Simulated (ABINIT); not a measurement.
# GaN: electron bands

GaN, cubic, space group F4̄3m (No. 216), a = 4.507 Å. These bands were taken from a PBE calculation by ABINIT (a plane-wave cutoff of 1225 eV). Dots are the computed points. Zero is the top of the valence band.

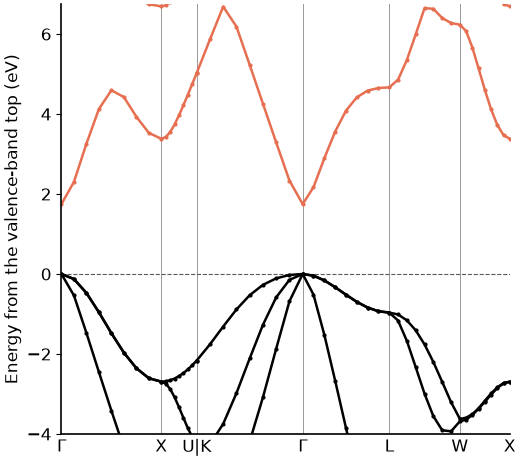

## Read from the plot

1. Where on the path does the valence band peak?
2. Where is the bottom of the conduction band?
3. Is the gap on this path direct, and how large is it?

## Answers

1. At Γ.
2. At Γ.
3. Direct, 1.75 eV.

PBE as a rule gives too small a gap, so the measured one is probably larger.

Measured cost of this study's runs, whether or not they are used above (ABINIT, PBE, GaN, 2 atoms, cutoff 45 Ha), all on 8 MPI ranks of Arm Neoverse V2, shared host:

| run | k-mesh | wall time |
| --- | --- | --- |
| SCF | 8×8×8 | 7.4 s |
| bands | – | 6 s |

Each time is that of one step. Some steps read the files of earlier runs, which need not all be listed here.
